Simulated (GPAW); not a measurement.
# XANES of AlN at the Al K edge

AlN, hexagonal, space group P6₃mc (No. 186); a = 3.113 Å and c = 4.981 Å. The nearest neighbours of the Al atom in question are four N at 1.89 Å. The Al K edge was computed with PBE in GPAW, from dipole transitions into the empty bands. One of the 16 atoms of the repeated cell carries a full core hole. The lines are broadened by a Gaussian of 0.9 eV full width that widens to 3.5 eV at 25 eV.

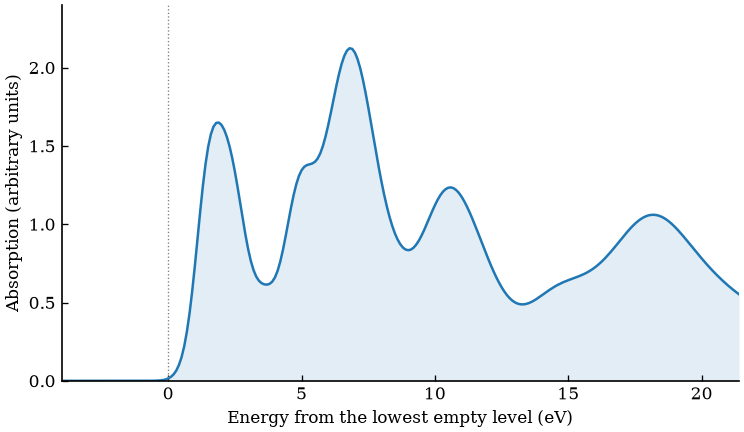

## Exercises

1. At what energy does the absorption peak in the range shown?
2. How many maxima does the curve show between 0 and 21 eV?
3. Which states does this edge probe?
4. Where does the second highest maximum lie, and how high is it beside the highest?

## Answers

1. 6.8 eV above the lowest empty level.
2. Four: at 1.9, 6.8, 10.6 and 18.2 eV.
3. Since the electron starts in a 1s level, only empty states of p character at the Al atom show.
4. At 1.9 eV, with 78 % of the height.

The cell is small for a core hole: its images are 5.9 Å away.

What the underlying runs cost (GPAW, PBE, AlN, cutoff 500 eV), all on 4 MPI ranks of AMD EPYC 9B45 (Zen 5), shared host:

| run | atoms | k-mesh | spectrum's k-mesh | empty bands | core hole | wall time |
| --- | --- | --- | --- | --- | --- | --- |
| SCF | 4 | 9×9×5 | – | – | – | 6 s |
| core-level spectrum | 16 | 4×4×4 | 5×5×5 | 102 | FCH | 85 s |
